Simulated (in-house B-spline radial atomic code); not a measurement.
# K⁺: a fraction of an electron removed from 3p

How does the PW91 energy of K⁺ change when part of an electron is removed from 3p?

Program: in-house B-spline radial atomic code version 1. Level of theory: scalar-relativistic (spin-free one-electron X2C) PW91, spin-polarised, spherical fractional occupations, Fermi nucleus, basis-set limit. These are calculated values, not measurements, unless marked.

## (1) Starting point

| Property | Result |
| --- | --- |
| element | potassium (Z = 19) |
| charge | +1 |
| electrons | 18 |
| configuration | [Ne] 3s2 3p6 |
| Hamiltonian | scalar-relativistic (X2C) |
| nucleus | Fermi, rms radius 3.435 fm |

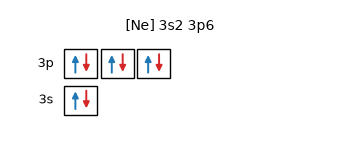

Occupation of the outer shells (arrows by Hund's rule).

Where spins are not typed, each open shell is filled with up spins first.

## (2) The start, at fraction 0

Input settings:

```ini
Z = 19
electrons = 18.0
configuration = [Ne] 3s2 3p6
hamiltonian = x2c
method = pw91,pw91
spin_polarised = True
nucleus = fermi
rms_radius = 3.4349
mass_number = 39
atomic_mass = 38.96370648482
speed_of_light = 137.035999084
```

## (3) 0.12 electron removed from 3p

Changes to the settings of step 2:

```diff
@@ -1,4 +1,4 @@
 Z = 19
-electrons = 18.0
-configuration = [Ne] 3s2 3p6
+electrons = 17.88
+configuration = [Ne] 3s2 3p5.88
 hamiltonian = x2c
```

## (4) 0.19 electron removed from 3p

Changes to the settings of step 3:

```diff
@@ -1,4 +1,4 @@
 Z = 19
-electrons = 17.88
-configuration = [Ne] 3s2 3p5.88
+electrons = 17.81
+configuration = [Ne] 3s2 3p5.81
 hamiltonian = x2c
```

## (5) 0.35 electron removed from 3p

Changes to the settings of step 4:

```diff
@@ -1,4 +1,4 @@
 Z = 19
-electrons = 17.81
-configuration = [Ne] 3s2 3p5.81
+electrons = 17.65
+configuration = [Ne] 3s2 3p5.65
 hamiltonian = x2c
```

## (6) 0.38 electron removed from 3p

Changes to the settings of step 5:

```diff
@@ -1,4 +1,4 @@
 Z = 19
-electrons = 17.65
-configuration = [Ne] 3s2 3p5.65
+electrons = 17.62
+configuration = [Ne] 3s2 3p5.62
 hamiltonian = x2c
```

## (7) 0.5 electron removed from 3p

Changes to the settings of step 6:

```diff
@@ -1,4 +1,4 @@
 Z = 19
-electrons = 17.62
-configuration = [Ne] 3s2 3p5.62
+electrons = 17.5
+configuration = [Ne] 3s2 3p5.5
 hamiltonian = x2c
```

## (8) 0.51 electron removed from 3p

Changes to the settings of step 7:

```diff
@@ -1,4 +1,4 @@
 Z = 19
-electrons = 17.5
-configuration = [Ne] 3s2 3p5.5
+electrons = 17.490000000000002
+configuration = [Ne] 3s2 3p5.49
 hamiltonian = x2c
```

## (9) 0.69 electron removed from 3p

Changes to the settings of step 8:

```diff
@@ -1,4 +1,4 @@
 Z = 19
-electrons = 17.490000000000002
-configuration = [Ne] 3s2 3p5.49
+electrons = 17.31
+configuration = [Ne] 3s2 3p5.31
 hamiltonian = x2c
```

## (10) 0.84 electron removed from 3p

Changes to the settings of step 9:

```diff
@@ -1,4 +1,4 @@
 Z = 19
-electrons = 17.31
-configuration = [Ne] 3s2 3p5.31
+electrons = 17.16
+configuration = [Ne] 3s2 3p5.16
 hamiltonian = x2c
```

## (11) 0.93 electron removed from 3p

Changes to the settings of step 10:

```diff
@@ -1,4 +1,4 @@
 Z = 19
-electrons = 17.16
-configuration = [Ne] 3s2 3p5.16
+electrons = 17.07
+configuration = [Ne] 3s2 3p5.07
 hamiltonian = x2c
```

## (12) 1 electron removed from 3p

Changes to the settings of step 11:

```diff
@@ -1,4 +1,4 @@
 Z = 19
-electrons = 17.07
-configuration = [Ne] 3s2 3p5.07
+electrons = 17.0
+configuration = [Ne] 3s2 3p5
 hamiltonian = x2c
```

Before running: How does the energy change with the fraction, and which way and how far does it bend from the straight line between the ends?

**Answer**, as computed:

| fraction | energy change (eV) | less the straight line (eV) | level 3p down (eV) | sum of <r²> (bohr²) |
| --- | --- | --- | --- | --- |
| 0 | 0.0000 | 0.0000 | -24.950 | 19.484 |
| 0.12 | 3.0888 | -0.7156 | -26.533 | 18.957 |
| 0.19 | 4.9786 | -1.0450 | -27.464 | 18.656 |
| 0.35 | 9.5445 | -1.5516 | -29.615 | 17.990 |
| 0.38 | 10.4391 | -1.6081 | -30.022 | 17.868 |
| 0.5 | 14.1397 | -1.7119 | -31.658 | 17.390 |
| 0.51 | 14.4570 | -1.7117 | -31.795 | 17.350 |
| 0.69 | 20.4032 | -1.4720 | -34.280 | 16.659 |
| 0.84 | 25.7023 | -0.9284 | -36.377 | 16.104 |
| 0.93 | 29.0333 | -0.4507 | -37.646 | 15.780 |
| 1 | 31.7032 | 0.0000 | -38.638 | 15.532 |

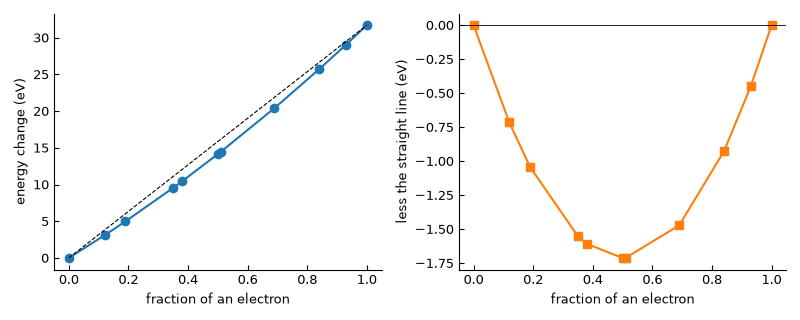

Energy against the fraction, with the straight line between the ends (left), and the difference from it (right).

What this shows: From fraction 0 to 1 the energy changes by 31.703 eV. It sags under the straight line by up to 1.71 eV (at 0.5); exact theory is straight between whole electron numbers, so this convex bend is an error (delocalisation) that favours fractional charges. Slater's transition state, the slope from the orbital energy at fraction 0.5 (Janak's theorem), gives 31.658 eV for the whole step. The tabulated ionisation energy is 31.625 ± 0.00019 eV (measured; NIST Atomic Spectra Database), so the whole step is off by +0.08 eV, and minus the highest level at fraction 0 (24.950 eV) by -6.68 eV.

**Sources of the measured values.**

NIST Atomic Spectra Database reports: ionisation energy of K⁺ 31.625 eV.

Cost: 11 timed runs behind this took 0.11 to 0.27 s of wall time each (median 0.11 s), on one thread (processor not recorded).
